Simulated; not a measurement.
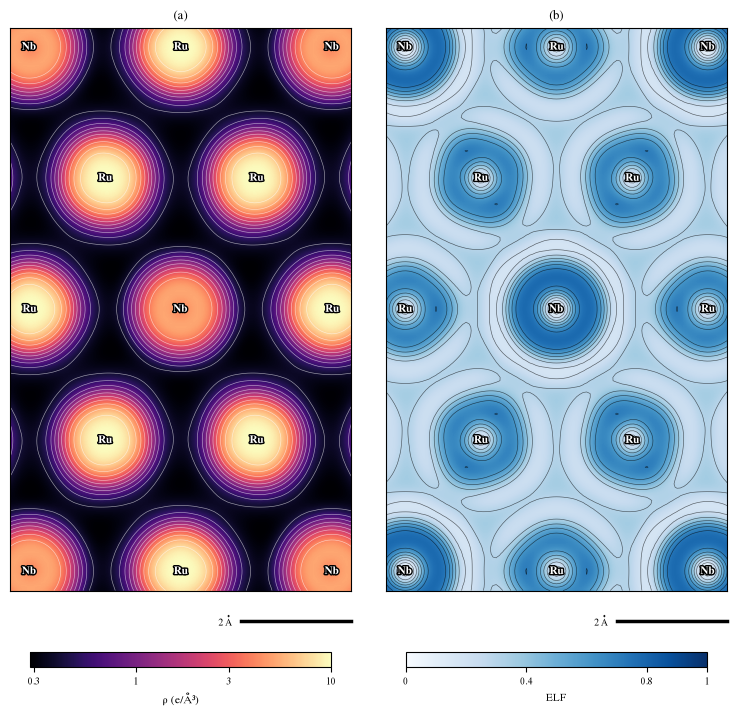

Figure 1: NbRu₃. (a) valence electron density; (b) electron localisation function on the (111) plane of the conventional cell.

Space group Pm-3m; a structure from a database of computed crystals, not necessarily the ambient phase.

Level of theory: Kohn-Sham DFT of a periodic cell, r2SCAN, built-in PAW.

In a PAW calculation such maps are meaningful between the atoms, not at the nuclei.

```cif
data_structure
_symmetry_space_group_name_H-M 'P 1'
_symmetry_Int_Tables_number 1
_cell_length_a 3.8730
_cell_length_b 3.8730
_cell_length_c 3.8730
_cell_angle_alpha 90.000
_cell_angle_beta 90.000
_cell_angle_gamma 90.000
_cell_volume 58.09
loop_
_atom_site_label
_atom_site_type_symbol
_atom_site_fract_x
_atom_site_fract_y
_atom_site_fract_z
_atom_site_occupancy
Ru1 Ru 0.50000 0.00000 0.50000 1
Ru2 Ru 0.50000 0.50000 0.00000 1
Ru3 Ru 0.00000 0.50000 0.50000 1
Nb1 Nb 0.00000 0.00000 0.00000 1
```

Question: What do the fields say about this system?

Answer:
- The plane passes through Ru and Nb nuclei.
- Ru–Ru (2.74 Å): ρ is about 0.37 e/Å³ halfway; the ELF is about 0.30 at the midpoint.
- Nb–Ru (2.74 Å): the density is about 0.35 e/Å³ at the midpoint; the ELF is about 0.30 at the midpoint; no localised pair shows between them.
- Between the atoms the lowest density in this plane is 0.29 e/Å³.
- The features right at Ru and Nb lie inside the PAW spheres, where the map follows smoothed inner orbitals and isn't to be read closely.

Question: Does the calculation give a band gap?

Answer: It is gapless in this calculation (a metal or semimetal).

The r2SCAN cell relaxation behind this (4 atoms in its input) took 3.9 s (wall time) on 2 threads of AMD EPYC 9R45 (Zen 5), with a peak memory of 0.49 GiB. Command: `dft run input.yaml --threads 2 --pin off --max-ram 5632MiB --backend cpu --events-out ev --progress --plain --runs-dir out`. The host was shared, and the program was a development build.
